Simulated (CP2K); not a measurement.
# wB97X/cc-pVDZ run of CBr2F2 (SMILES FC(F)(Br)Br)

Aim: the energy of CBr2F2. 

The results are computed with CP2K 2026.2.

2 further runs of the same task are left out: 2 that didn't finish.

**Measured values to compare with.**

From NIST CCCBDB, for the gas: dipole moment 0.66 D.

The results are compared with them further down.

### Step 1. The molecule

CBr2F2: 5 atoms, total charge 0, spin state singlet. SMILES: `FC(F)(Br)Br`. Geometry: relaxed at PBE0-D4/def2-TZVP.

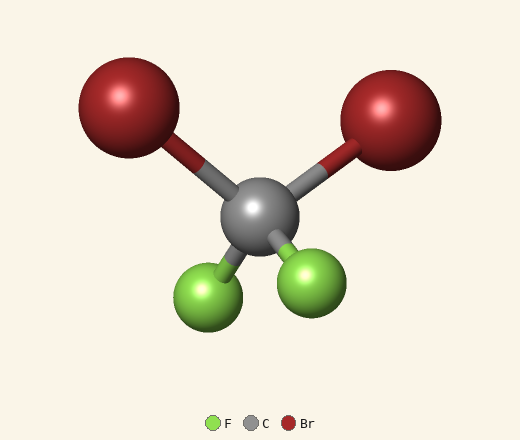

Viewed from a chosen angle; fluorine green, carbon grey, bromine red.

### Step 2. The energy at wB97X/cc-pVDZ

run.inp

```
&FORCE_EVAL
   METHOD Quickstep
   &DFT
      BASIS_SET_FILE_NAME ./cc_pvdz.basis
      POTENTIAL_FILE_NAME POTENTIAL
      &QS
         METHOD GAPW
         EPS_DEFAULT 1.0E-10
      &END QS
      &MGRID
         CUTOFF 280
         REL_CUTOFF 50
         NGRIDS 4
      &END MGRID
      &POISSON
         PERIODIC NONE
         POISSON_SOLVER MULTIPOLE
      &END POISSON
      &SCF
         SCF_GUESS ATOMIC
         EPS_SCF 1.0E-07
         MAX_SCF 150
         ADDED_MOS 10
         &DIAGONALIZATION
            ALGORITHM STANDARD
         &END DIAGONALIZATION
         &MIXING
            METHOD DIRECT_P_MIXING
            ALPHA 0.4
         &END MIXING
      &END SCF
      &XC
         &XC_FUNCTIONAL
            &HYB_GGA_XC_WB97X
            &END HYB_GGA_XC_WB97X
         &END XC_FUNCTIONAL
         &HF
            FRACTION 1.0
            &SCREENING
               EPS_SCHWARZ 1.0E-10
            &END SCREENING
            &INTERACTION_POTENTIAL
               POTENTIAL_TYPE MIX_CL
               SCALE_COULOMB 0.157706
               SCALE_LONGRANGE 0.842294
               OMEGA 0.3
            &END INTERACTION_POTENTIAL
            &MEMORY
               MAX_MEMORY 1050
            &END MEMORY
         &END HF
      &END XC
      &PRINT
         &MOMENTS
            PERIODIC F
            REFERENCE COM
            MAX_MOMENT 1
         &END MOMENTS
         &MO ON
            ENERGIES T
            OCCUPATION_NUMBERS T
            NDIGITS 6
            &EACH
               QS_SCF 0
            &END EACH
            ADD_LAST NUMERIC
         &END MO
         &LOWDIN ON
         &END LOWDIN
         &HIRSHFELD OFF
         &END HIRSHFELD
      &END PRINT
   &END DFT
   &SUBSYS
      &CELL
         ABC 8.9 9.7 9.6
         PERIODIC NONE
      &END CELL
      &COORD
         UNIT bohr
         F     -1.8337902    -0.2142949     1.8638369
         C      0.0090707    -0.1655400     0.1717761
         F      1.7287215    -1.8545772     0.8439517
         Br    -1.3403827    -1.0605143    -3.1031193
         Br     1.5306782     3.1556537     0.1455089
      &END COORD
      &TOPOLOGY
         &CENTER_COORDINATES
         &END CENTER_COORDINATES
      &END TOPOLOGY
      &KIND F
         BASIS_SET cc-pVDZ
         POTENTIAL ALL
         LEBEDEV_GRID 194
         RADIAL_GRID 100
      &END KIND
      &KIND C
         BASIS_SET cc-pVDZ
         POTENTIAL ALL
         LEBEDEV_GRID 194
         RADIAL_GRID 100
      &END KIND
      &KIND Br
         BASIS_SET cc-pVDZ
         POTENTIAL ALL
         LEBEDEV_GRID 194
         RADIAL_GRID 100
      &END KIND
   &END SUBSYS
&END FORCE_EVAL

&GLOBAL
   PROJECT run
   RUN_TYPE ENERGY
   PRINT_LEVEL MEDIUM
&END GLOBAL
```

Launch:

```sh
$ OMP_NUM_THREADS=1 cp2k.psmp -i run.inp -o run.out
```

What it wrote:

```text
CP2K| version string:                                       CP2K version 2026.2
 CP2K| Input file name                                                   run.inp

 GLOBAL| Basis set file name                                     ./cc_pvdz.basis
 GLOBAL| Potential file name                                           POTENTIAL
 GLOBAL| Coordinate file name                                      __STD_INPUT__
 GLOBAL| Method name                                                        CP2K
 GLOBAL| Project name                                                        run
 GLOBAL| Run type                                                         ENERGY
 GLOBAL| FFT library                                                       FFTW3
 GLOBAL| Diagonalization library                                       ScaLAPACK
 GLOBAL| Global print level                                               MEDIUM
 GLOBAL| Total number of message passing processes                             1
 GLOBAL| Number of threads for this process                                    1
 GLOBAL| CPU model name                                                  UNKNOWN

 CELL| Volume [angstrom^3]:                                           828.768000
 CELL| Vector a [angstrom]:       8.900     0.000     0.000   |a| =     8.900000
 CELL| Vector b [angstrom]:       0.000     9.700     0.000   |b| =     9.700000
 CELL| Vector c [angstrom]:       0.000     0.000     9.600   |c| =     9.600000
 CELL| Angle (b,c), alpha [degree]:                                    90.000000
 CELL| Angle (a,c), beta  [degree]:                                    90.000000
 CELL| Angle (a,b), gamma [degree]:                                    90.000000
 CELL| Numerically orthorhombic:                                             YES
 CELL| Periodicity                                                          NONE

 GENERATE|  Preliminary Number of Bonds generated:                             0
 GENERATE|  Achieved consistency in connectivity generation.

 PW_GRID| Information for grid number                                          1
 PW_GRID| Cutoff [a.u.]                                                     33.8
 PW_GRID| spherical cutoff:                                                   NO
 PW_GRID|   Bounds   1              0      49                Points:          50
 PW_GRID|   Bounds   2              0      49                Points:          50
 PW_GRID|   Bounds   3              0      49                Points:          50
 PW_GRID| Volume element (a.u.^3)  0.4474E-01     Volume (a.u.^3)      5592.8038
 PW_GRID| Grid span                                                    HALFSPACE

 DFT| Spin restricted Kohn-Sham (RKS) calculation                            RKS
 DFT| Multiplicity                                                             1
 DFT| Number of spin states                                                    1
 DFT| Charge                                                                   0
 DFT| Self-interaction correction (SIC)                                       NO
 DFT| Cutoffs: density                                              1.000000E-10
 DFT|          gradient                                             1.000000E-10
 DFT|          tau                                                  1.000000E-10
 DFT|          cutoff_smoothing_range                               0.000000E+00
 DFT| XC density smoothing                                                  NONE
 DFT| XC derivatives                                                          PW

 FUNCTIONAL| HYB_GGA_XC_WB97X:
 FUNCTIONAL| {scale=1.000, spin-unpolarized}

[... 218 lines left out ...]
  Step     Update method      Time    Convergence         Total energy    Change
[... 1 line left out ...]
  Decoupling Energy:                                               0.0001611012
[... 2 lines left out ...]
  Decoupling Energy:                                               0.0000624530
[... 1 line left out ...]
  Decoupling Energy:                                               0.0000820779
[... 1 line left out ...]
  Decoupling Energy:                                               0.0001038883
[... 1 line left out ...]
  Decoupling Energy:                                               0.0001173423
[... 1 line left out ...]
  Decoupling Energy:                                               0.0001247019
[... 1 line left out ...]
  Decoupling Energy:                                               0.0001286164
[... 1 line left out ...]
  Decoupling Energy:                                               0.0001336363
[... 1 line left out ...]
  Decoupling Energy:                                               0.0001334480
[... 1 line left out ...]
  Decoupling Energy:                                               0.0001337568
[... 1 line left out ...]
  Decoupling Energy:                                               0.0001337979
[... 1 line left out ...]
  Decoupling Energy:                                               0.0001341360
[... 1 line left out ...]
  Decoupling Energy:                                               0.0001341362
[... 1 line left out ...]
  Decoupling Energy:                                               0.0001341300
[... 1 line left out ...]
  Decoupling Energy:                                               0.0001341340
[... 1 line left out ...]
  Decoupling Energy:                                               0.0001341332
[... 1 line left out ...]
  Decoupling Energy:                                               0.0001341329
[... 1 line left out ...]
  Decoupling Energy:                                               0.0001341332
[... 2 lines left out ...]
  *** SCF run converged in    18 steps ***

  Electronic density on regular grids:        -50.9650574544       43.0349425456
  Core density on regular grids:               94.0000000000        0.0000000000
  Hard and soft densities (Lebedev):         -100.2871388221      -57.2521457878
  Total Rho_soft + Rho1_hard - Rho1_soft      -94.0000504887
  Total charge density (r-space):              -0.0000504887
  Total Rho_soft + Rho0_soft (g-space):        -0.0000509991

  Overlap energy of the core charge distribution:               0.00000028987128
  Self energy of the core charge distribution:              -1620.50400568065083
  Core Hamiltonian energy:                                  -4166.52555098224730
  Hartree energy:                                             194.26720768674633
  Exchange-correlation energy:                                -25.87830273183082
  Hartree-Fock Exchange energy:                               -45.14836781550854

  GAPW| Exc from hard and soft atomic rho1:                  -137.94772429651024
  GAPW| local Eh = 1 center integrals:                        415.69416456886029

  Total energy:                                             -5386.04257896126910

 MO| EIGENVALUES AND OCCUPATION NUMBERS
 MO|
 MO|  Index      Eigenvalue [a.u.]        Eigenvalue [eV]             Occupation
 MO|      1            -482.684782          -13134.520894               2.000000
 MO|      2            -482.684661          -13134.517605               2.000000
 MO|      3             -62.566141           -1702.511281               2.000000
[... 53 lines of this table left out ...]
 MO|     57               0.553575              15.063541               0.000000
 MO| Sum:                                                              94.000000
 MO| E(Fermi):           -0.396147 a.u.        -10.779712 eV
 MO| Band gap:            0.425971 a.u.         11.591264 eV

 !-----------------------------------------------------------------------------!
                     Mulliken Population Analysis

 #  Atom  Element  Kind  Atomic population                           Net charge
       1     F        1          9.107169                             -0.107169
       2     C        2          5.812718                              0.187282
       3     F        1          9.107407                             -0.107407
       4     Br       3         34.986607                              0.013393
       5     Br       3         34.986099                              0.013901
 # Total charge                             94.000000                  0.000000

 !-----------------------------------------------------------------------------!

 LOWDIN POPULATION ANALYSIS

 #  Atom  Element  Kind  Atomic population                           Net charge
       1     F        1          9.090803                             -0.090803
       2     C        2          6.012006                             -0.012006
       3     F        1          9.090994                             -0.090994
       4     Br       3         34.903359                              0.096641
       5     Br       3         34.902838                              0.097162
 # Total charge                             94.000000                  0.000000

 ELECTRIC/MAGNETIC MOMENTS
  Reference Point [Bohr]              8.52529131      9.11571634      8.81899880
  Charges
    Electronic=    -94.00000000    Core=    94.00000000    Total=     0.00000000
  Dipoles are based on the traditional operator.
  Dipole moment [Debye]
    X=  0.1615453E-01 Y=  0.2205766E+00 Z= -0.2911941E+00  Total=      0.3656624

 ENERGY| Total FORCE_EVAL ( QS ) energy [hartree]          -5386.042578961269101

 MEMORY| Estimated peak process memory [MiB]                                 560

 -------------------------------------------------------------------------------
 ----                             MULTIGRID INFO                            ----
 -------------------------------------------------------------------------------
 count for grid        1:         150225          cutoff [a.u.]          140.00
 count for grid        2:           5694          cutoff [a.u.]           46.67
 count for grid        3:           2430          cutoff [a.u.]           15.56
 count for grid        4:             56          cutoff [a.u.]            5.19
 total gridlevel count  :         158405

 -------------------------------------------------------------------------------
 -                                                                             -
 -                                T I M I N G                                  -
 -                                                                             -
 -------------------------------------------------------------------------------
 SUBROUTINE                       CALLS  ASD         SELF TIME        TOTAL TIME
                                MAXIMUM       AVERAGE  MAXIMUM  AVERAGE  MAXIMUM
 CP2K                                 1  1.0    0.011    0.011   80.074   80.074
 qs_energies                          1  2.0    0.000    0.000   79.794   79.794
 scf_env_do_scf                       1  3.0    0.000    0.000   79.655   79.655
 scf_env_do_scf_inner_loop           18  4.0    0.001    0.001   79.655   79.655
 qs_ks_update_qs_env                 18  5.0    0.000    0.000   78.157   78.157
 rebuild_ks_matrix                   18  6.0    0.000    0.000   78.156   78.156
 qs_ks_build_kohn_sham_matrix        18  7.0    0.003    0.003   78.156   78.156
 hfx_ks_matrix                       18  8.0    0.000    0.000   61.087   61.087
 integrate_four_center               18  9.0    0.004    0.004   61.086   61.086
 integrate_four_center_main          18 10.0    0.002    0.002   58.224   58.224
 integrate_four_center_bin           18 11.0   58.222   58.222   58.222   58.222
 calculate_vxc_atom                  18  8.0    0.450    0.450    6.885    6.885
 qs_vxc_create                       18  8.0    0.000    0.000    6.883    6.883
 xc_vxc_pw_create                    18  9.0    0.077    0.077    6.883    6.883
 fft_wrap_pw1pw2                    329 10.3    0.005    0.005    5.757    5.757
 -------------------------------------------------------------------------------

 -------------------------------------------------------------------------------
```

Wall time 80 s (1 thread of Arm Neoverse V1, shared host); peak memory 0.55 GiB.

### Step 3. Results

At wB97X/cc-pVDZ:

```
     quantity           value
 total energy  -5386.04258 Eh
dipole moment          0.37 D
  HOMO energy       -10.78 eV
  LUMO energy         0.81 eV
HOMO–LUMO gap        11.59 eV
```

**Reading.** Experiment gives 0.66 D for the dipole moment (NIST CCCBDB), so the computed value is 0.29 D (45 %) too low.
